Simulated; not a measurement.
# λ, α²F and ρ(T) of TiSe2 (P-3m1), part 2 of 5

How good a conductor is TiSe2 (P-3m1) when only phonons scatter, and how much computing does the answer need?

DFT PBE, scalar-relativistic, plane waves, PAW.

So far. Step 2 (Relaxing cell and atoms): The largest force is now 3.7e-4 eV/Å and the largest stress component 0.0031 GPa.

### Step 3. Relaxation

The cell moved far, so the relaxation is started again from the new cell to confirm it.

The input, input.yaml:

```yaml
crystal:
  lattice:
    - [3.5427031956, 0.0, 0.0]
    - [-1.7713515978, 3.0680709654, 0.0]
    - [0.0, 0.0, 6.7261968169]
  atoms:
    - { symbol: Ti, position: [0.0, 0.0, 0.0] }
    - { symbol: Se, position: [0.3333333333, 0.6666666667, 0.2299060096] }
    - { symbol: Se, position: [0.6666666667, 0.3333333333, 0.7700939904] }
kpoints:
  mp_grid: { grid: [9, 9, 6] }
hamiltonian:
  xc: pbe
scf:
  occupations: { method: gaussian, width: 0.1 }
output:
  forces: true
  stress: true
  eigenvalues: true
  write_density: true
  write_potential: true
  elf: true
  volumetric_format: npy
relax:
  adjacent_minimum: "off"
  f_tol: 0.005
  max_steps: 80
  cell: { stress_tol: 0.05 }
```

Command:

```bash
> dft run input.yaml --threads 4 --pin off --max-ram 10240MiB --backend cpu --events-out ev --progress --plain --runs-dir out
```

Numbers of over 12 decimals in the logs are rounded to 6 here.

The log of the run:

```text
[the first part of the log is left out]
  E_vxc        = -319.061830  (∫ρ·V_xc dr)
  E_paw        = -4868.833611  (= ΣΔE_a)
  E_vpaw       = 269.305129  (= ΣTr[D̂ρ^β])
  E_aug_tail   = -0.001091  (compensation charges beyond the density's cutoff)
  E_ewald      = -4138.050194
  E_smearing   = -0.003474  (= −TS)
  E_closure    = -0.000000  (closes the sum)
  Σ components = -13441.206340   (vs F -13441.206340, Δ=0.00e0)
--- Forces (eV/Å), atoms counted from 1 ---
  atom   1  Ti    -0.00000000    -0.00000000     0.00000000
  atom   2  Se     0.00000000    -0.00000000     0.00037502
  atom   3  Se     0.00000000     0.00000000    -0.00037502
  max |Σ_I F_I| component: 2.10e-30 eV/Å
--- Stress (GPa, compression-positive) ---
       -0.003060      -0.000000       0.000000
       -0.000000      -0.003060       0.000000
       -0.000000       0.000000       0.001021
  P = ⅓ Tr σ = -0.0017 GPa (-0.017 kbar)
--- Band table (eV; the first three rows and the last of 62) ---
[...]
--- Relaxed structure (1 steps of the walk, 1 accepted, 1 SCFs on fresh bases) ---
[...]
cell:  # Å, volume = 73.1088 Å³
    - [3.542703, 0.0, 0.0]
    - [-1.771352, 3.068071, 0.0]
    - [0.0, 0.0, 6.7261968169]
  atoms:
    - { symbol: Ti, position: [0.0, 0.0, 0.0] }
    - { symbol: Se, position: [0.333333, 0.666667, 0.229906] }
    - { symbol: Se, position: [0.666667, 0.333333, 0.7700939904] }
```

Wall time 3.2 s (4 threads of Arm Neoverse V2, shared host); peak memory 0.45 GiB; 12 s of CPU time.

Little changed from the start: no atom moved by 0.005 Å and no cell edge by 0.1 %.

This step gave:

* pressure: -0.001700 GPa

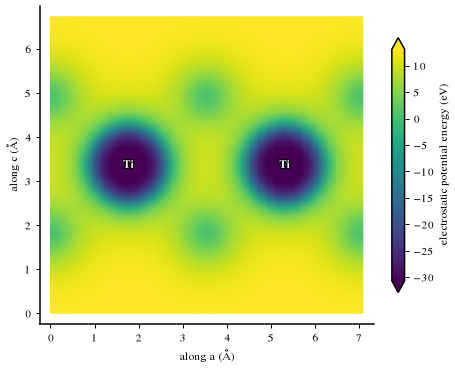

Electrostatic potential energy in the ac plane at fractional y = 0.000, with atoms of Ti within 0.2 Å of it. With pseudopotentials it is smooth inside the atoms' cores, unlike the true potential. The map starts off the cell's origin, so that atoms lie inside it.

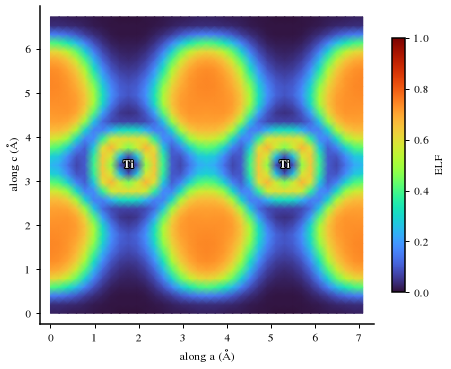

ELF in the ac plane at fractional y = 0.000, with atoms of Ti within 0.2 Å of it. It is the smooth field of the valence electrons, not physical close to the nuclei. The map starts off the cell's origin, so that atoms lie inside it.

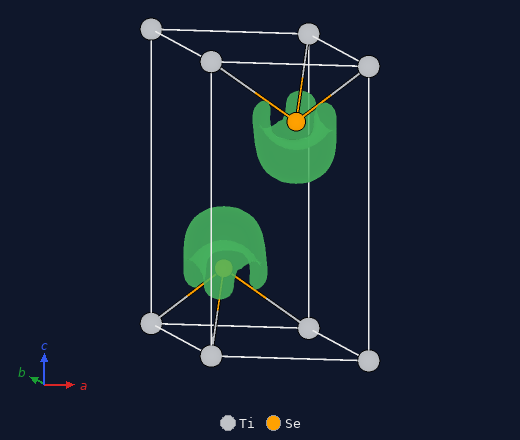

Surface of ELF = 0.79. Bonds to atoms that aren't drawn are left out.

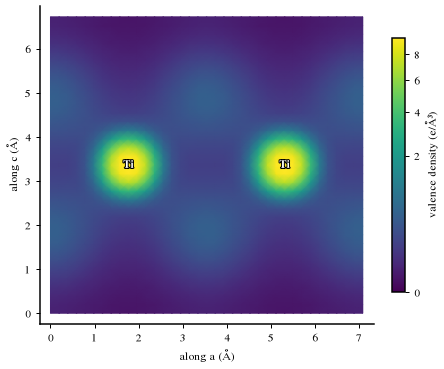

Valence density in the ac plane at fractional y = 0.000, with atoms of Ti within 0.2 Å of it. It is the smooth field of the valence electrons, not physical close to the nuclei. The map starts off the cell's origin, so that atoms lie inside it. The colour scale is stretched toward low values.

The largest force is now 3.8e-4 eV/Å and the largest stress component 0.0031 GPa.

### Step 4. Relaxing tightly for phonons

Phonons are second derivatives about the minimum, so the remaining forces must be small: the thresholds are tightened.

input.yaml, the sections that differ from step 3:

```yaml
kpoints:
  mp_grid: { grid: [9, 9, 4] }
scf:
  occupations: { method: methfessel_paxton, width: 0.2 }
output:
  forces: true
  stress: true
  eigenvalues: true
relax:
  adjacent_minimum: "off"
  f_tol: 0.001
  max_steps: 60
  cell: { stress_tol: 0.01 }
# crystal, hamiltonian: as in step 3
```

The log of the run:

```text
[the first part of the log is left out]
  E_vxc        = -319.060410  (∫ρ·V_xc dr)
  E_paw        = -4868.825129  (= ΣΔE_a)
  E_vpaw       = 269.319924  (= ΣTr[D̂ρ^β])
  E_aug_tail   = -0.001093  (compensation charges beyond the density's cutoff)
  E_ewald      = -4120.972891
  E_smearing   = 0.000477  (= −TS)
  E_closure    = 0.000000  (closes the sum)
  Σ components = -13441.204048   (vs F -13441.204048, Δ=0.00e0)
--- Forces (eV/Å), atoms counted from 1 ---
  atom   1  Ti     0.00000000    -0.00000000     0.00000000
[...]
0.000000      -0.000392       0.000000
       -0.000000       0.000000       0.000034
  P = ⅓ Tr σ = -0.0002 GPa (-0.002 kbar)
--- Band table (eV; the first three rows and the last of 43) ---
[...]
--- Relaxed structure (5 steps of the walk, 5 accepted, 1 SCFs on fresh bases) ---
[...]
cell:  # Å, volume = 73.3688 Å³
    - [3.543182, 0, 0.0]
    - [-1.771591, 3.068486, 0]
    - [0.0, 0, 6.748288]
  atoms:
    - { symbol: Ti, position: [0, 0, 0] }
    - { symbol: Se, position: [0.333333, 0.666667, 0.229092] }
    - { symbol: Se, position: [0.666667, 0.333333, 0.770908] }
```

Run time: 6 s. Hardware: 4 threads; peak memory 0.44 GiB.

Relaxation path:

| step | energy less that of the first step (eV) | largest force component (eV/Å) | pressure (GPa) | volume (Å³) |
| --- | --- | --- | --- | --- |
| 1 | 0.0000 | 0.0030 | 0.00 | 73.11 |
| 2 | 0.0000 | 0.0047 | 0.01 | 73.19 |
| 3 | 0.0000 | 0.0006 | 0.00 | 73.17 |
| 4 | 0.0000 | 0.0002 | 0.00 | 73.28 |
| 5 | 0.0000 | 0.0001 | 0.00 | 73.37 |
| 6 | 0.0000 | 0.0001 | 0.00 | 73.37 |

The log counts 1 steps on a newly chosen plane-wave basis, not all of them marked here; energy and pressure can jump at such steps.

| conventional cell, symmetrised | before | after | change |
| --- | --- | --- | --- |
| a (Å) | 3.543 | 3.543 | +0.0 % |
| b (Å) | 3.543 | 3.543 | +0.0 % |
| c (Å) | 6.726 | 6.748 | +0.3 % |
| volume (Å³/atom) | 24.37 | 24.46 | +0.4 % |

The relaxed structure:

```
Ti Se
1.0
     3.54318    0.00000    0.00000
    -1.77159    3.06849    0.00000
     0.00000    0.00000    6.74829
Ti Se
1 2
Direct
  0.00000 0.00000 0.00000
  0.33333 0.66667 0.22909
  0.66667 0.33333 0.77091
```

This step gave:

| Item | Value |
| --- | --- |
| pressure | -2.50e-4 GPa |
| volume per atom | 24.46 Å³ |

The largest force is now 5.9e-5 eV/Å and the largest stress component 3.9e-4 GPa, small enough for phonons.

### Step 5. Phonons by linear response: q 2×2×1, k 6×6×3

Couplings are defined for a stable lattice alone, so phonons come first.

The input, input.yaml:

```yaml
crystal:
  lattice:
    - [3.5431818905, 0.0, 0.0]
    - [-1.7715909452, 3.0684855274, 0.0]
    - [0.0, 0.0, 6.7482880072]
  atoms:
    - { symbol: Ti, position: [0.0, 0.0, 0.0] }
    - { symbol: Se, position: [0.3333333333, 0.6666666667, 0.2290920707] }
    - { symbol: Se, position: [0.6666666667, 0.3333333333, 0.7709079293] }
kpoints:
  mp_grid: { grid: [6, 6, 3] }
hamiltonian:
  xc: pbe
scf:
  occupations: { method: methfessel_paxton, width: 0.2 }
output:
  eigenvalues: true
phonons:
  method: dfpt
  qmesh: [2, 2, 1]
  temperatures: { t_max: 1000, t_step: 50 }
  qpath:
    path:
      - [[0.0, 0.0, 0.0], [0.5, 0.0, 0.0], [0.33333333, 0.33333333, 0.0], [0.0, 0.0, 0.0], [0.0, 0.0, 0.5], [0.5, 0.0, 0.5], [0.33333333, 0.33333333, 0.5], [0.0, 0.0, 0.5]]
      - [[0.5, 0.0, 0.5], [0.5, 0.0, 0.0]]
      - [[0.33333333, 0.33333333, 0.5], [0.33333333, 0.33333333, 0.0]]
    npoints: 10
```

The log of the run:

```text
[...]
Crystal: 3 atoms, lattice volume = 73.369 Å³
Basis set: ecut = 420 eV, 1445 PW (Γ), exchange–correlation on 48×48×96 points (8 copies of the dense FFT grid, shifted against one another)
Bands: 27, of which v1, the nominal top of the filled ones, is band 22 counted from 1 (21 counted from 0)
Symmetry: 12 space group operations
k-points: 17 of 108
[...]
SCF iter   1: F=—  HF=-13441.193802 eV  |F-HF|=—  |Δ(HF+E_count)|=         —  Δρ=2.38e-3  dr2=7.93e-3  ethr=1.77e-3  ⟨swp⟩=5.0  Hψ=1749  notcnv=0
[...]
SCF iter   9: F=-13441.193730 eV  HF=-13441.193730 eV  |F-HF|=1.82e-12  |Δ(HF+E_count)|=  1.60e-10  S|Δr|=    0.00e0  Δρ=4.91e-8  dr2=1.12e-12  ethr=1.00e-12  ⟨swp⟩=6.4  Hψ=1920  notcnv=0
SCF 1 converged in 9 iterations: F = -13441.193730 eV  dr2 = 1.12e-12
[...]
phonons: the bands overlap, so this run is a metal and interpolates without the dipole-dipole term. If the crystal is really an insulator or semiconductor, its LO-TO splitting is missing
NSCF: frozen V_eff on 17 k-points
[...]
DFPT response loops at q = (0, 0, 0) (fractional): preconditioner auto → none (partly filled bands, converged f_vac=0.153); β = 0.50; Broyden in place of MSR1
[...]
SCF converged after 9 iterations
Stability not checked: this state was not tested for a lower state beside it, because cold or Methfessel-Paxton smearing, or corrected tetrahedra, fill the levels in a way that the test cannot read (fill_not_monotonic; see scf.lower_state_search)
Free energy (F): -13441.193730 eV
[...]
Internal energy: -13441.190086 eV  (E = F + TS)
E sigma→0 (E₀):  -13441.192819 eV
Entropy (-TS):   -0.003643 eV (-1.214 meV/atom)
Fermi energy:    7.903312 eV
Step filling:    the computed levels leave a gap of 0.0975 eV = 0.5 smearing widths at the electron count; against every level under it full and every level over it empty, smearing changes F+E_penalty+E_count by -0.710 meV and its σ→0 estimate by +0.201 meV
[...]
--- Band table (eV; the first three rows and the last of 17) ---
  k-point 0: bands = [... 18 lower, 5.7128, 7.3016, 8.3713, 8.3713, 8.3773, 8.3773, 8.5659, 11.3369, ... 1 higher]
  k-point 1: bands = [... 18 lower, 5.7210, 6.2172, 8.3399, 8.3399, 8.3695, 8.3695, 8.9011, 11.3983, ... 1 higher]
  k-point 2: bands = [... 18 lower, 5.7752, 6.3293, 7.3675, 7.4505, 8.3552, 9.1110, 9.1923, 10.6592, ... 1 higher]
  k-point 16: bands = [... 18 lower, 4.0039, 5.1987, 5.6919, 5.6919, 9.0252, 9.2946, 9.2946, 10.9032, ... 1 higher]
--- Phonons (Γ-DFPT): 4 representative perturbations + reference (Σ response iterations 13) ---
  ASR residual: 2.954e-5 → 0.000e0 eV/Å²; symmetrization residual: 4.626e-6 eV/Å²
  ASR residual per site (eV/Å²): 2.95e-5 8.72e-6 8.72e-6
  Γ frequencies (cm⁻¹): 0.00 0.00 0.00 132.29 132.29 169.65 169.65 192.63 284.62
--- Phonons (arbitrary-q DFPT): 2 irreducible q on the 2×2×1 mesh ---
  q = [0.0000, 0.0000, 0.0000] (star 1, of the zone-centre solve; hermiticity 8.45e-7, symmetrization 1.16e-10): -0.00 0.00 0.00 132.29 132.29 169.65 169.65 192.63 284.62
  q = [0.0000, -0.5000, 0.0000] (star 3, 6 solved perturbations on 34 of 108 k-point pairs; hermiticity 3.07e-6, symmetrization 1.51e-6): 11.35 91.11 112.72 135.91 136.02 158.29 183.87 193.81 297.11
  sum rule: each row above includes the acoustic sum rule's correction from the zone centre's row sums; it moved no ω² by more than (0.41 cm⁻¹)²
  mesh force constants: q→R imaginary residual 2.38e-17; ASR residual 2.954e-5 → 0.000e0 eV/Å²; symmetrization residual 6.217e-15 eV/Å²
  interpolated dispersion: 93 rows × 9 modes
  density of states and harmonic sums: on the 20×20×9 q-mesh, interpolated from the force constants of a 2×2×1 supercell (no non-analytic term)
  largest difference from the sums on the solved wave vectors: F 3.98e-2 eV, S 1.04e-4 and C_V 6.40e-5 eV/K
  zero-point energy: 0.083466 eV/cell   skipped modes (ω ≤ 0): 15, of them read as no rigid motion or as one in doubt: 12 (6.667e-3 modes/cell left out, lowest 0.00 cm⁻¹)   left out of the sums: 8.33e-4 of the cell's modes: C_V's classical limit lies that fraction below 3 k_B per atom; for a crystal, a wire or a layer, F and S can be off by more, and a phonons.interpolated_qmesh denser along its periods is the remedy for the sampling
```

The job ended after 15 s (4 threads; peak memory 0.57 GiB).

This step gave:

```yaml
zero_point_energy: 0.08347 eV/cell
share_of_imaginary_modes_in_the_plain_interpolation_between_solved_wavevectors: 0
highest_frequency_solved_or_plainly_interpolated: 297.1 cm⁻¹
debye_temperature_second_moment: 300 K
```

Solved on the 2×2×1 mesh alone; all other wavevectors are interpolated, and an axis with one point has no dispersion of its own. The phonon branches at the labelled points (cm⁻¹):

| point | branch 1 | branch 2 | branch 3 | branch 4 | branch 5 | branch 6 | branch 7 | branch 8 | branch 9 |
| --- | --- | --- | --- | --- | --- | --- | --- | --- | --- |
| Γ | 0 | 0 | 0 | 132 | 132 | 170 | 170 | 193 | 285 |
| M | 11 | 91 | 113 | 136 | 136 | 158 | 184 | 194 | 297 |
| K | 96 | 117 | 117 | 151 | 155 | 155 | 195 | 225 | 225 |
| Γ | 0 | 0 | 0 | 132 | 132 | 170 | 170 | 193 | 285 |
| A | 0 | 0 | 0 | 132 | 132 | 170 | 170 | 193 | 285 |
| L | 11 | 91 | 113 | 136 | 136 | 158 | 184 | 194 | 297 |
| H | 96 | 117 | 117 | 151 | 155 | 155 | 195 | 225 | 225 |
| A | 0 | 0 | 0 | 132 | 132 | 170 | 170 | 193 | 285 |
| jump to L | 11 | 91 | 113 | 136 | 136 | 158 | 184 | 194 | 297 |
| M | 11 | 91 | 113 | 136 | 136 | 158 | 184 | 194 | 297 |
| jump to H | 96 | 117 | 117 | 151 | 155 | 155 | 195 | 225 | 225 |
| K | 96 | 117 | 117 | 151 | 155 | 155 | 195 | 225 | 225 |

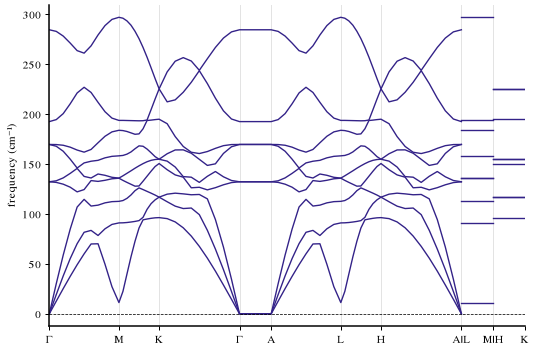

Phonon branches along the path.

Lowest modes at the softest wavevector of the mesh. Modes at q = (0.500, 0.000, 0.000), with each element's share of the kinetic energy:

| mode | frequency (cm⁻¹) | Ti % | Se % |
| --- | --- | --- | --- |
| 1 | 11.3 | 78 | 22 |
| 2 | 91.1 | 40 | 60 |
| 3 | 112.7 | 22 | 78 |
| 4 | 135.9 | 0 | 100 |
| 5 | 136.0 | 23 | 77 |
| 6 | 158.3 | 0 | 100 |

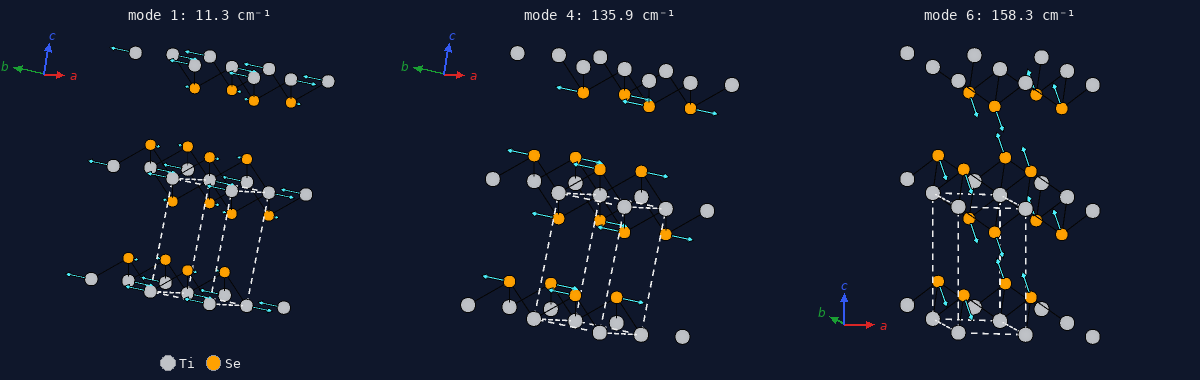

Displacement patterns of modes 1, 4 and 6 at q = (0.500, 0.000, 0.000); arrows are exaggerated. Bonds to atoms that aren't drawn are left out. 2×2×2 cells are drawn. Some periodic images of atoms are drawn too.

Among the solved wavevectors the lowest mode, translations apart, is 11.3 cm⁻¹, so these are real on this k mesh.

### Step 6. Electron–phonon run: q 2×2×1, k 6×6×3, scattering 8×8×8

A first run on coarse meshes.

Edit input.yaml of step 5 so:

```diff
@@ -27 +27,6 @@
     npoints: 10
+  electrical_resistivity:
+    mesh: [8, 8, 8]
+    temperatures: [20.0, 50.0, 77.0, 100.0, 150.0, 200.0, 300.0, 400.0, 600.0, 800.0]
+  superconductivity: { mesh: [8, 8, 8], eliashberg_equations: false }
+  electron_occupations: "off"
```

The log of the run:

```text
[the first part of the log is left out]
  E_kinetic    = 508.355004
  E_local      = -6666.588866  (includes V_loc(G=0)·N_el)
  E_nonlocal   = -1185.173883
  E_hartree    = 3198.531789
  E_xc         = -306.471724
  E_vxc        = -319.022240  (∫ρ·V_xc dr)
  E_paw        = -4868.868423  (= ΣΔE_a)
  E_vpaw       = 269.247930  (= ΣTr[D̂ρ^β])
  E_aug_tail   = -0.001093  (compensation charges beyond the density's cutoff)
  E_ewald      = -4120.972891
  E_smearing   = -0.003643  (= −TS)
  E_closure    = -0.000000  (closes the sum)
  Σ components = -13441.193730   (vs F -13441.193730, Δ=0.00e0)
--- Band table (eV; the first three rows and the last of 17) ---
  k-point 0: bands = ["-49.7172", "-39.3075", "-39.3075", "-39.3072", "-39.3072", "-39.2857", "-39.2857", "-39.2854", "-39.2854", "-39.2749", "-39.2746", "-25.9451", "-25.9264", "-25.9264", "-5.7636", "-4.7216", "3.0996", "5.7128", "5.7128", "7.3016", "8.3713", "8.3713", "8.3773", "8.3773", "8.5659", "11.3369", "11.3369"]
  k-point 1: bands = ["-49.7172", "-39.3075", "-39.3075", "-39.3072", "-39.3072", "-39.2857", "-39.2857", "-39.2854", "-39.2854", "-39.2748", "-39.2746", "-25.9451", "-25.9263", "-25.9263", "-5.6925", "-4.8303", "3.5603", "5.7210", "5.7210", "6.2172", "8.3399", "8.3399", "8.3695", "8.3695", "8.9011", "11.3983", "11.3983"]
  k-point 2: bands = ["-49.7155", "-39.3073", "-39.3073", "-39.3071", "-39.3068", "-39.2859", "-39.2859", "-39.2854", "-39.2854", "-39.2746", "-39.2744", "-25.9479", "-25.9402", "-25.9312", "-5.4837", "-4.6043", "3.4662", "5.0028", "5.7752", "6.3293", "7.3675", "7.4505", "8.3552", "9.1110", "9.1923", "10.6592", "11.1689"]
  k-point 16: bands = ["-49.7096", "-39.3066", "-39.3063", "-39.3063", "-39.3060", "-39.2861", "-39.2861", "-39.2857", "-39.2856", "-39.2738", "-39.2738", "-25.9852", "-25.9852", "-25.9234", "-4.1807", "-4.1807", "3.9598", "3.9598", "4.0039", "5.1987", "5.6919", "5.6919", "9.0252", "9.2946", "9.2946", "10.9032", "10.9032"]
--- Phonons (Γ-DFPT): 4 representative perturbations + reference (Σ response iterations 18) ---
  ASR residual: 2.185e-5 → 0.000e0 eV/Å²; symmetrization residual: 1.900e-7 eV/Å²
  ASR residual per site (eV/Å²): 2.19e-5 2.85e-6 2.85e-6
  Γ frequencies (cm⁻¹): 0.00 0.00 0.00 132.29 132.29 169.65 169.65 192.63 284.62
--- Phonons (arbitrary-q DFPT): 2 irreducible q on the 2×2×1 mesh ---
  q = [0.0000, 0.0000, 0.0000] (star 1, of the zone-centre solve; hermiticity 3.47e-8, symmetrization 1.16e-10): -0.00 0.00 0.00 132.29 132.29 169.65 169.65 192.63 284.62
  q = [0.0000, -0.5000, 0.0000] (star 3, 6 solved perturbations on 34 of 108 k-point pairs; hermiticity 1.53e-6, symmetrization 7.66e-7): 11.34 91.11 112.72 135.91 136.02 158.29 183.87 193.81 297.11
  sum rule: each row above includes the acoustic sum rule's correction from the zone centre's row sums; it moved no ω² by more than (0.35 cm⁻¹)²
  mesh force constants: q→R imaginary residual 2.38e-17; ASR residual 2.185e-5 → 0.000e0 eV/Å²; symmetrization residual 7.105e-15 eV/Å²
  interpolated dispersion: 93 rows × 9 modes
  density of states and harmonic sums: on the 20×20×9 q-mesh, interpolated from the force constants of a 2×2×1 supercell (no non-analytic term)
  largest difference from the sums on the solved wave vectors: F 3.98e-2 eV, S 1.04e-4 and C_V 6.40e-5 eV/K
  zero-point energy: 0.083466 eV/cell   skipped modes (ω ≤ 0): 15, of them read as no rigid motion or as one in doubt: 12 (6.667e-3 modes/cell left out, lowest 0.00 cm⁻¹)   left out of the sums: 8.33e-4 of the cell's modes: C_V's classical limit lies that fraction below 3 k_B per atom; for a crystal, a wire or a layer, F and S can be off by more, and a phonons.interpolated_qmesh denser along its periods is the remedy for the sampling
Error: electrical resistivity: the lowest mode at the wavevector [0.0000, 0.0000, 0.1250] has zero frequency, as a layer's or a chain's that nothing holds: the electrons' scattering needs a crystal or sheet that is bound throughout
The harmonic force constants that this run solved are whole in <dir>
```

The job ended after 18 s (4 threads; peak memory 0.58 GiB).

The run ended with an error.

The program's message: “electrical resistivity: the lowest mode at the wavevector [0.0000, 0.0000, 0.1250] has zero frequency, as a layer's or a chain's that nothing holds: the electrons' scattering needs a crystal or sheet …”

On so coarse a q mesh the interpolation leaves a mode at zero frequency, and the run stops; a finer q mesh removes it.

(Continued in part 3 of 5.)

[Logs are printed without paths, hosts, clocks, repeated set-up lines and the standing remarks that a program may print on its own settings, such as how far it seeks lower states.]

[Hosts, paths, dates, database ids (printed as entryN), source tags and the programs' standing remarks are cut or masked in the printed files.]
